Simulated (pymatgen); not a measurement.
# Sr₂CoClO₃: X-ray and neutron lines compared

Sr₂CoClO₃ in the tetragonal space group P4/nmm; a = 3.903 Å and c = 14.309 Å. The two patterns below are simulations from the same structure, for Cu Kα radiation (1.5418 Å) and neutrons of 2.41 Å (without magnetic scattering). The axis Q = 4π sin θ/λ doesn’t depend on the wavelength, so lines of the same planes stand at the same place.

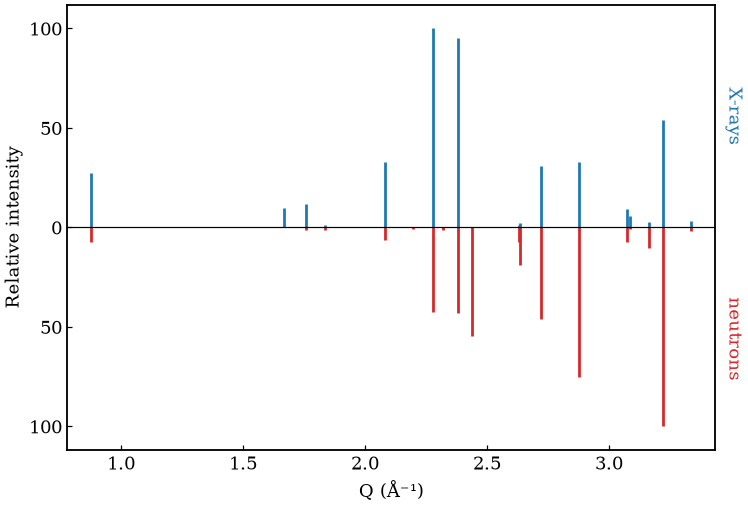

In the range that both cover, (110) (d = 2.760 Å) is the strongest line with X-rays and (200) (d = 1.951 Å) with neutrons. (200) goes from 54 % with X-rays to 100 % with neutrons. (110) goes from 100 % with X-rays to 43 % with neutrons. X-rays scatter from electrons, so Sr with 38 of them outweighs O with 8, and the atoms' scattering falls off towards high Q. Neutrons scatter from nuclei, without such a fall-off, and with scattering lengths that have nothing to do with the number of electrons: 7.0 fm for Sr, 2.5 fm for Co, 9.6 fm for Cl and 5.8 fm for O. The X-ray pattern was computed with the atoms at rest, the neutron pattern with B factors of 1.0 to 1.7 Å². Both patterns are scaled to their strongest line in the range shown; lines under about 1 % are missing.

Run times and hardware (pymatgen, Sr2CoClO3), all on 1 thread of Arm Neoverse V1, shared host:

| run | wall time |
| --- | --- |
| X-ray powder pattern | 1.6 s |
| neutron powder pattern | 1.6 s |
